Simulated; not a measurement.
Band-structure calculation, with input and output: CsCaBr3

- system: CsCaBr3 (5 atoms in the cell)
- method: DFT, PBE with spin-orbit coupling, plane waves, PAW

The structure derives from a Materials Project entry. The geometry comes from this level: r2SCAN. Figures and captions count atoms from 1; the log counts them from 0 in places.

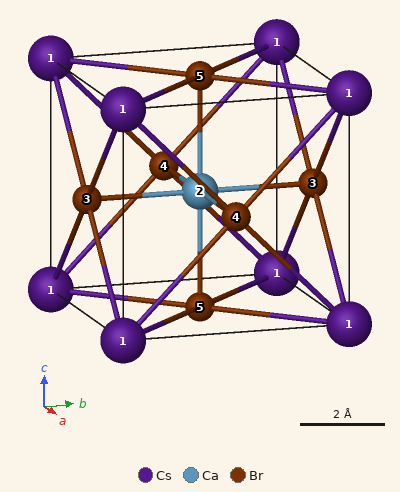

*The structure (ball-and-stick view of the cell of the calculation, seen slightly off an axis; atoms are numbered from 1 in the order of the input). An atom can appear more than once, as a periodic image.*

Input
```yaml
crystal:
  lattice:
    - [5.7066285456, 0.0, 0.0]
    - [0.0, 5.7066285456, 0.0]
    - [0.0, 0.0, 5.7066285456]
  atoms:
    - { symbol: Cs, position: [0.0, 0.0, 0.0] }
    - { symbol: Ca, position: [0.5, 0.5, 0.5] }
    - { symbol: Br, position: [0.5, 0.0, 0.5] }
    - { symbol: Br, position: [0.0, 0.5, 0.5] }
    - { symbol: Br, position: [0.5, 0.5, 0.0] }
kpoints:
  mp_grid: { grid: [4, 4, 4] }
  band_path:
    path: [[0.0, 0.0, 0.0], [0.0, 0.5, 0.0], [0.5, 0.5, 0.0], [0.5, 0.5, 0.5]]
    npoints: 1
hamiltonian:
  xc: pbe
scf:
  occupations: { method: fixed }
  n_extra_bands: 10
magnetization:
  noncollinear: true
  spin_orbit: true
output:
  forces: true
  stress: true
  eigenvalues: true
  write_density: true
  write_potential: true
  elf: true
  volumetric_format: npy
```

Run as:
```bash
dft run input.yaml --threads 4 --pin off --max-ram 5529MiB --backend cpu --events-out ev --progress --plain --runs-dir out
```

Log
```
scf.n_extra_bands = 10 over 40 filled bands (N_el = 40.0): the run solves 50 bands
Engine: dft, aarch64-unknown-linux-gnu
Pseudopotentials: kind: paw_fr
Pseudopotential: Cs, paw_fr, valence charge 9, recommended cutoff 420 eV (normal), Cs.paw#standard-fr
Pseudopotential: Ca, paw_fr, valence charge 10, recommended cutoff 420 eV (normal), Ca.paw#standard-fr
Pseudopotential: Br, paw_fr, valence charge 7, recommended cutoff 420 eV (normal), Br.paw#standard-fr
Functional definition: PBE
  parameter kappa = 0.804
  parameter beta = 0.06672455060314922
  exchange = pbe_x(kappa = kappa, mu = beta*pi^2/3)
  correlation = pbe_c(beta = beta)
non-collinear run that drives no moment, with spin-orbit: no starting moment large enough to seed its density (crystal.atoms[].spin), no starting occupations that ask for one, no magnetisation constraint and no magnetic field, so the semilocal B_xc is pinned to zero
Crystal: 5 atoms, lattice volume = 185.840 Å³
Basis set: ecut = 420 eV, 3695 PW (Γ), exchange–correlation on 80×80×80 points (8 copies of the dense FFT grid, shifted against one another)
Bands: 50, of which v1, the nominal top of the filled ones, is band 40 counted from 1 (39 counted from 0)
Symmetry: 48 space group operations + 48 with time reversal
Magnetic group: BNS 221.93 (UNI 1595), of the structure as read, at distance tolerance 5.7e-5 Å
k-points: 10 of 64
Projection manifold: j_resolved (fully-relativistic pseudo-atomic orbitals)
Non-local potential: Cs, projectors of the file, l = 0: 3, l = 1: 4, l = 2: 4, l = 3: 4
Non-local potential: Ca, projectors of the file, l = 0: 3, l = 1: 4, l = 2: 4
Non-local potential: Br, projectors of the file, l = 0: 2, l = 1: 4, l = 2: 4
PAW form: soft (Blöchl's): semilocal exchange-correlation on the pseudo side does not see the compensation charge
PAW one-centre angular grid: Cs, 194 points (default); XC on 64 Gauss nodes
PAW one-centre angular grid: Ca, 110 points (default); XC on 64 Gauss nodes
PAW one-centre angular grid: Br, 110 points (default); XC on 64 Gauss nodes
Initial density: superposition of atomic densities (chi_scale 0.1, normalization cell, long waves kept (reshape's long-wave potential 0.00 eV rms))
Initial wavefunctions: pseudopotential atomic-orbital guess
Functional: x = pbe(κ = 0.804, μ = 0.2195149727645171), c = pbe(β = 0.06672455060314922)
SCF iter   1: F=—  HF=-15854.371938 eV  |F-HF|=—  |Δ(HF+E_count)|=         —  Δρ=3.67e-2  dr2=5.08e0  dr2_m=0.00e0 (ungated)  ethr=3.10e-3  |M|=0.00e0 ∫|m|=0.00e0 μB  |m|>n=0.0e0 m-floor=0.0e0 τ_xc=0.0e0  β_m=0.30  ⟨swp⟩=11.2  Hψ=1631  notcnv=0  defer=62
preconditioner: auto → Resta (q_TF=auto, 2.112 Å⁻¹)  ε∞=3.3  [insulator: Δε(μ)=2.307 eV  Ē_g=9.777 eV  n_scr=26 (ndim 8)  ℏωp=14.9 eV  f_vac=0.000  ε∞_Penn≈3.3]
spin=Noncollinear: Resta preconditioning applied to the charge; magnetization (m_x, m_y, m_z) channels mix plain (no charge-response kernel on spin).
SCF iter   2: F=—  HF=-15853.103407 eV  |F-HF|=—  |Δ(HF+E_count)|=    1.27e0  Δρ=1.95e-2  dr2=1.56e0  dr2_m=0.00e0 (ungated)  ethr=3.10e-3  |M|=0.00e0 ∫|m|=0.00e0 μB  |m|>n=0.0e0 m-floor=0.0e0 τ_xc=0.0e0  β_m=0.47  ⟨swp⟩=4.6  Hψ=591  notcnv=0  defer=58
SCF iter   3: F=—  HF=-15852.530970 eV  |F-HF|=—  |Δ(HF+E_count)|=   5.72e-1  Δρ=5.56e-3  dr2=1.24e-1  dr2_m=0.00e0 (ungated)  ethr=3.10e-3  |M|=0.00e0 ∫|m|=0.00e0 μB  |m|>n=0.0e0 m-floor=0.0e0 τ_xc=0.0e0  β_m=0.72  ⟨swp⟩=5.4  Hψ=564  notcnv=0  defer=60
SCF iter   4: F=—  HF=-15852.509379 eV  |F-HF|=—  |Δ(HF+E_count)|=   2.16e-2  Δρ=2.25e-3  dr2=1.42e-2  dr2_m=0.00e0 (ungated)  ethr=3.10e-4  |M|=0.00e0 ∫|m|=0.00e0 μB  |m|>n=0.0e0 m-floor=0.0e0 τ_xc=0.0e0  β_m=0.79  ⟨swp⟩=6.6  Hψ=598  notcnv=0  defer=62
SCF iter   5: F=—  HF=-15852.507154 eV  |F-HF|=—  |Δ(HF+E_count)|=   2.23e-3  Δρ=5.64e-4  dr2=1.37e-3  dr2_m=0.00e0 (ungated)  ethr=3.55e-5  |M|=0.00e0 ∫|m|=0.00e0 μB  |m|>n=0.0e0 m-floor=0.0e0 τ_xc=0.0e0  β_m=0.89  ⟨swp⟩=5.7  Hψ=526  notcnv=0  defer=72
SCF iter   6: F=—  HF=-15852.507190 eV  |F-HF|=—  |Δ(HF+E_count)|=   3.65e-5  Δρ=9.76e-5  dr2=2.90e-5  dr2_m=0.00e0 (ungated)  ethr=3.42e-6  |M|=0.00e0 ∫|m|=0.00e0 μB  |m|>n=0.0e0 m-floor=0.0e0 τ_xc=0.0e0  β_m=0.89  ⟨swp⟩=5.8  Hψ=469  notcnv=0  defer=70
SCF iter   7: F=—  HF=-15852.507128 eV  |F-HF|=—  |Δ(HF+E_count)|=   6.24e-5  Δρ=1.88e-5  dr2=4.95e-7  dr2_m=0.00e0 (ungated)  ethr=7.25e-8  |M|=0.00e0 ∫|m|=0.00e0 μB  |m|>n=0.0e0 m-floor=0.0e0 τ_xc=0.0e0  β_m=0.95  ⟨swp⟩=3.8  Hψ=513  notcnv=0  defer=68
SCF iter   8: F=-15852.507129 eV  HF=-15852.507129 eV  |F-HF|=1.01e-7  |Δ(HF+E_count)|=   1.43e-6  Δρ=3.03e-6  dr2=2.63e-8  dr2_m=0.00e0 (ungated)  ethr=2.50e-10  |M|=0.00e0 ∫|m|=0.00e0 μB  |m|>n=0.0e0 m-floor=0.0e0 τ_xc=0.0e0  ⟨swp⟩=26.7  Hψ=3014  notcnv=0
SCF 1 converged in 8 iterations: F = -15852.507129 eV  dr2 = 2.63e-8
  greatest PAW one-centre occupation: 0.995 electrons in one spin orbital (limit 2), on the Ca atom at site 1 (counted from 0), in its partial waves of l = 0
NSCF: frozen V_eff on 4 k-points
SCF converged after 8 iterations
Magnetization: |M| = 0.0000 μB,  M = (+0.0000, +0.0000, +0.0000) μB
Absolute magnetization: 0.0000 μB (∫|m|)
  site 0: m = (+0.0000, +0.0000, +0.0000) μB, |m| = 0.0000 μB  (R = 1.66 Å)
  site 1: m = (+0.0000, +0.0000, +0.0000) μB, |m| = 0.0000 μB  (R = 1.18 Å)
  site 2: m = (+0.0000, +0.0000, +0.0000) μB, |m| = 0.0000 μB  (R = 1.18 Å)
  site 3: m = (+0.0000, +0.0000, +0.0000) μB, |m| = 0.0000 μB  (R = 1.18 Å)
  site 4: m = (+0.0000, +0.0000, +0.0000) μB, |m| = 0.0000 μB  (R = 1.18 Å)
Free energy (F): -15852.507129 eV
Harris-Foulkes:  -15852.507129 eV  (|F-HF|=1.01e-7)
Internal energy: -15852.507129 eV  (E = F + TS)
E sigma→0 (E₀):  -15852.507129 eV
Fermi energy:    2.342704 eV
--- Per-component energies (eV) ---
  E_band       = -283.167723
  E_kinetic    = 822.884641
  E_local      = -1923.818979  (includes V_loc(G=0)·N_el)
  E_nonlocal   = 304.514014
  E_hartree    = 622.422676
  E_xc         = -1107.451992
  E_vxc        = -611.372856  (∫ρ·V_xc dr)
  E_paw        = -12670.079516  (= ΣΔE_a)
  E_vpaw       = -120.220859  (= ΣTr[D̂ρ^β])
  E_aug_tail   = -0.000008  (compensation charges beyond the density's cutoff)
  E_ewald      = -1900.977967
  E_smearing   = -0.000000  (= −TS)
  E_closure    = -0.000000  (closes the sum)
  Σ components = -15852.507129   (vs F -15852.507129, Δ=0.00e0)
--- Forces (eV/Å), atoms counted from 1 ---
  atom   1  Cs    -0.00000000     0.00000000     0.00000000
  atom   2  Ca     0.00000000    -0.00000000     0.00000000
  atom   3  Br     0.00000000    -0.00000000    -0.00000000
  atom   4  Br     0.00000000     0.00000000     0.00000000
  atom   5  Br     0.00000000    -0.00000000     0.00000000
  max |Σ_I F_I| component: 2.95e-29 eV/Å
--- Stress (GPa, compression-positive) ---
        0.667044       0.000000      -0.000000
        0.000000       0.667044       0.000000
        0.000000       0.000000       0.667044
  P = ⅓ Tr σ = 0.6670 GPa (6.670 kbar)
--- Band table (eV; the first three rows and the last of 10) ---
  k-point 0: bands = ["-36.7644", "-36.7644", "-18.0533", "-18.0533", "-17.6776", "-17.6776", "-17.6776", "-17.6776", "-17.4130", "-17.4130", "-10.7722", "-10.7722", "-10.4507", "-10.4507", "-10.4507", "-10.4507", "-5.3768", "-5.3768", "-3.7692", "-3.7692", "-3.7692", "-3.7692", "0.4185", "0.4185", "0.4185", "0.4185", "0.6065", "0.6065", "1.6339", "1.6339", "1.6339", "1.6339", "1.6376", "1.6376", "1.8333", "1.8333", "2.1709", "2.1709", "2.1709", "2.1709", "6.7291", "6.7291", "6.9717", "6.9717", "6.9717", "6.9717", "6.9810", "6.9810", "7.9371", "7.9371"]
  k-point 1: bands = ["-36.7644", "-36.7644", "-18.0560", "-18.0560", "-17.6839", "-17.6839", "-17.6775", "-17.6775", "-17.4119", "-17.4119", "-10.7251", "-10.7251", "-10.4531", "-10.4531", "-10.4493", "-10.4493", "-5.3707", "-5.3707", "-3.7581", "-3.7581", "-3.7571", "-3.7571", "0.3506", "0.3506", "0.4463", "0.4463", "0.6488", "0.6488", "1.3533", "1.3533", "1.5015", "1.5015", "1.5683", "1.5683", "1.7164", "1.7164", "1.8671", "1.8671", "2.0676", "2.0676", "7.0606", "7.0606", "7.4041", "7.4041", "7.4653", "7.4653", "7.4869", "7.4869", "8.2491", "8.2491"]
  k-point 2: bands = ["-36.7644", "-36.7644", "-18.0588", "-18.0588", "-17.6899", "-17.6899", "-17.6774", "-17.6774", "-17.4108", "-17.4108", "-10.6784", "-10.6784", "-10.4543", "-10.4543", "-10.4479", "-10.4479", "-5.3645", "-5.3645", "-3.7469", "-3.7469", "-3.7448", "-3.7448", "0.2732", "0.2732", "0.4773", "0.4773", "0.7407", "0.7407", "1.0478", "1.0478", "1.2811", "1.2811", "1.5454", "1.5454", "1.5521", "1.5521", "1.7329", "1.7329", "1.9835", "1.9835", "7.1590", "7.1590", "8.0494", "8.0494", "8.0787", "8.0787", "8.1258", "8.1258", "8.2585", "8.2585"]
  k-point 9: bands = ["-36.7643", "-36.7643", "-18.0690", "-18.0690", "-17.6956", "-17.6956", "-17.6956", "-17.6956", "-17.4083", "-17.4083", "-10.4548", "-10.4548", "-10.4483", "-10.4483", "-10.4483", "-10.4483", "-5.4135", "-5.4135", "-3.8380", "-3.8380", "-3.8380", "-3.8380", "-0.6275", "-0.6275", "0.5874", "0.5874", "0.5874", "0.5874", "0.8063", "0.8063", "0.9660", "0.9660", "0.9660", "0.9660", "2.0751", "2.0751", "2.3427", "2.3427", "2.3427", "2.3427", "8.2252", "8.2252", "8.2252", "8.2252", "8.2375", "8.2375", "8.5175", "8.5175", "8.7557", "8.7557"]
```

File rho_z.tsv
```
# z_ang	rho[e/angstrom^3]	m_x[e/angstrom^3]	m_y[e/angstrom^3]	m_z[e/angstrom^3]	m_norm[e/angstrom^3]
# format = dft-planar-average/11
# lattice	5.706628546	0.000000000	0.000000000
# lattice	0.000000000	5.706628546	0.000000000
# lattice	0.000000000	0.000000000	5.706628546
# sites	5
# site	55	0.000000000	0.000000000	0.000000000
# site	20	2.853314273	2.853314273	2.853314273
# site	35	2.853314273	0.000000000	2.853314273
# site	35	0.000000000	2.853314273	2.853314273
# site	35	2.853314273	2.853314273	0.000000000
0.000000	2.634790e-1	0.000000e0	0.000000e0	0.000000e0	0.000000e0
0.142666	2.632250e-1	0.000000e0	0.000000e0	0.000000e0	0.000000e0
0.285331	2.602853e-1	0.000000e0	0.000000e0	0.000000e0	0.000000e0
0.427997	2.487649e-1	0.000000e0	0.000000e0	0.000000e0	0.000000e0
0.570663	2.231953e-1	0.000000e0	0.000000e0	0.000000e0	0.000000e0
0.713329	1.847676e-1	0.000000e0	0.000000e0	0.000000e0	0.000000e0
0.855994	1.419365e-1	0.000000e0	0.000000e0	0.000000e0	0.000000e0
0.998660	1.042995e-1	0.000000e0	0.000000e0	0.000000e0	0.000000e0
1.141326	7.726794e-2	0.000000e0	0.000000e0	0.000000e0	0.000000e0
1.283991	6.182056e-2	0.000000e0	0.000000e0	0.000000e0	0.000000e0
1.426657	5.709987e-2	0.000000e0	0.000000e0	0.000000e0	0.000000e0
1.569323	6.265203e-2	0.000000e0	0.000000e0	0.000000e0	0.000000e0
1.711989	7.946214e-2	0.000000e0	0.000000e0	0.000000e0	0.000000e0
1.854654	1.102864e-1	0.000000e0	0.000000e0	0.000000e0	0.000000e0
1.997320	1.589932e-1	0.000000e0	0.000000e0	0.000000e0	0.000000e0
2.139986	2.271530e-1	0.000000e0	0.000000e0	0.000000e0	0.000000e0
2.282651	3.089721e-1	0.000000e0	0.000000e0	0.000000e0	0.000000e0
2.425317	3.906361e-1	0.000000e0	0.000000e0	0.000000e0	0.000000e0
2.567983	4.570069e-1	0.000000e0	0.000000e0	0.000000e0	0.000000e0
2.710649	4.987858e-1	0.000000e0	0.000000e0	0.000000e0	0.000000e0
2.853314	5.128646e-1	0.000000e0	0.000000e0	0.000000e0	0.000000e0
2.995980	4.987858e-1	0.000000e0	0.000000e0	0.000000e0	0.000000e0
3.138646	4.570069e-1	0.000000e0	0.000000e0	0.000000e0	0.000000e0
3.281311	3.906361e-1	0.000000e0	0.000000e0	0.000000e0	0.000000e0
3.423977	3.089721e-1	0.000000e0	0.000000e0	0.000000e0	0.000000e0
3.566643	2.271530e-1	0.000000e0	0.000000e0	0.000000e0	0.000000e0
3.709309	1.589932e-1	0.000000e0	0.000000e0	0.000000e0	0.000000e0
3.851974	1.102864e-1	0.000000e0	0.000000e0	0.000000e0	0.000000e0
3.994640	7.946214e-2	0.000000e0	0.000000e0	0.000000e0	0.000000e0
4.137306	6.265203e-2	0.000000e0	0.000000e0	0.000000e0	0.000000e0
4.279971	5.709987e-2	0.000000e0	0.000000e0	0.000000e0	0.000000e0
4.422637	6.182056e-2	0.000000e0	0.000000e0	0.000000e0	0.000000e0
4.565303	7.726794e-2	0.000000e0	0.000000e0	0.000000e0	0.000000e0
4.707969	1.042995e-1	0.000000e0	0.000000e0	0.000000e0	0.000000e0
4.850634	1.419365e-1	0.000000e0	0.000000e0	0.000000e0	0.000000e0
4.993300	1.847676e-1	0.000000e0	0.000000e0	0.000000e0	0.000000e0
5.135966	2.231953e-1	0.000000e0	0.000000e0	0.000000e0	0.000000e0
5.278631	2.487649e-1	0.000000e0	0.000000e0	0.000000e0	0.000000e0
5.421297	2.602853e-1	0.000000e0	0.000000e0	0.000000e0	0.000000e0
5.563963	2.632250e-1	0.000000e0	0.000000e0	0.000000e0	0.000000e0
```

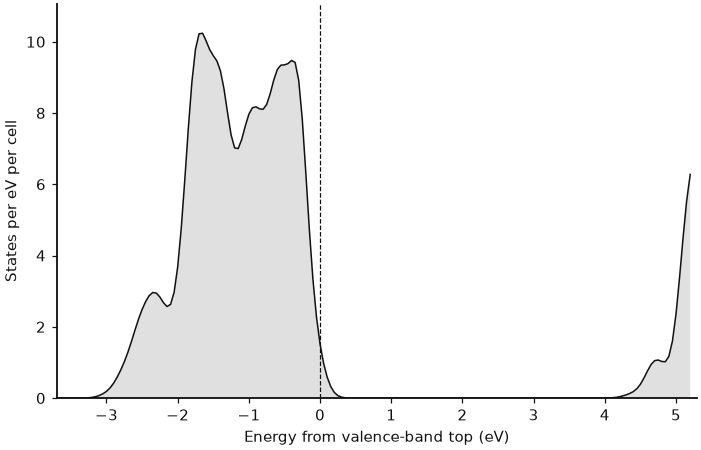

*Density of states (the curve is built from the levels of the k mesh with Gaussians 0.3 eV wide, which also blur the band edges), with energies from the valence-band top.*

There is a gap of 4.39 eV on the k-point mesh. Small ripples come from the finite k-point mesh.

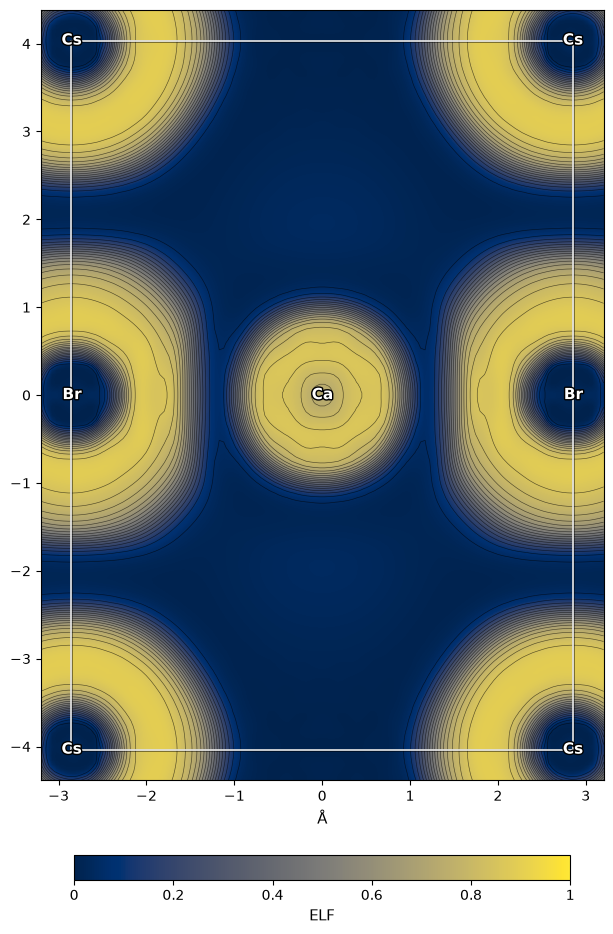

*Electron localisation function on the (101̄) plane of the conventional cell.*

Ca–Br (2.85 Å): the ELF is about 0.30 at the midpoint (a largely ionic contact). The strong features right at Cs and Ca lie inside the PAW spheres (semicore, d or f shells) and say nothing about bonding. In a PAW calculation such maps are meaningful between the atoms, not at the nuclei.

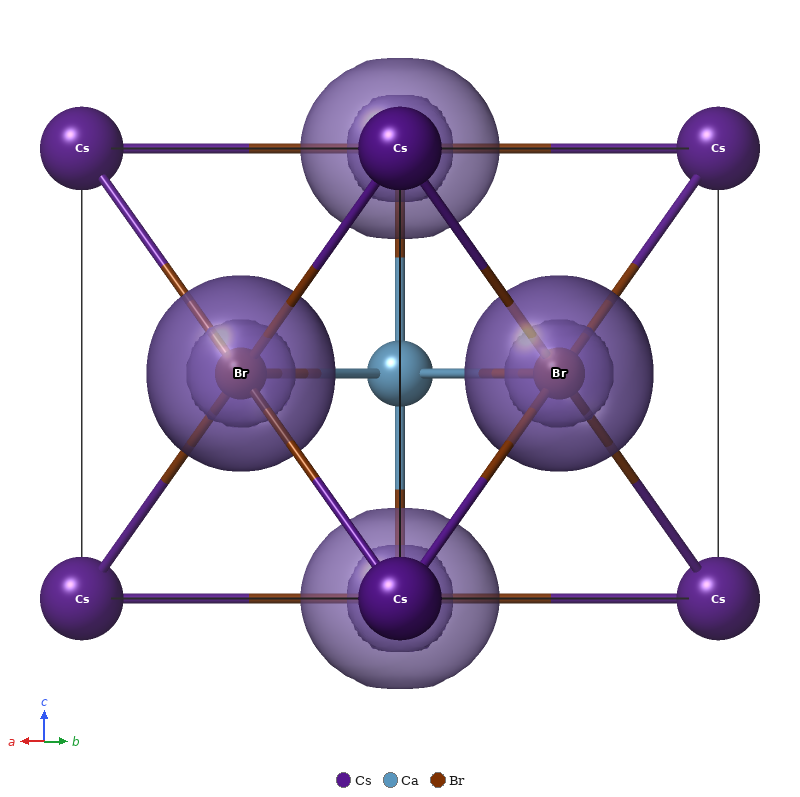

*Isosurface of the ELF at 0.8 (purple), seen along [110]. Core shells and regions of very low density are left out. Sticks mark near contacts. The outline is the cell set on symmetry axes.*

Values along the shortest contacts: Ca–Br (2.85 Å): the ELF is about 0.30 at the midpoint, which marks a closed-shell, largely ionic contact. Cs–Br (4.04 Å): the ELF is about 0 at the midpoint, as expected for two separate closed shells.

Summary

```tsv
quantity	value
outcome	converged
space group (tolerance 0.01 Å)	Pm-3m (221)
electrons treated	40
free energy	−15852.5071 eV
Fermi energy	2.343 eV
gap on the k-point mesh	4.39 eV
net moment of the cell	0.00 μB
integrated absolute moment	0.00 μB
pressure	0.67 GPa
largest force (length of the vector)	under 0.001 eV/Å
hardware	4 threads of Arm Neoverse V2, 24 GiB of memory available, shared host
wall time	8.2 s (CPU time 31 s)
peak memory	0.94 GiB
```
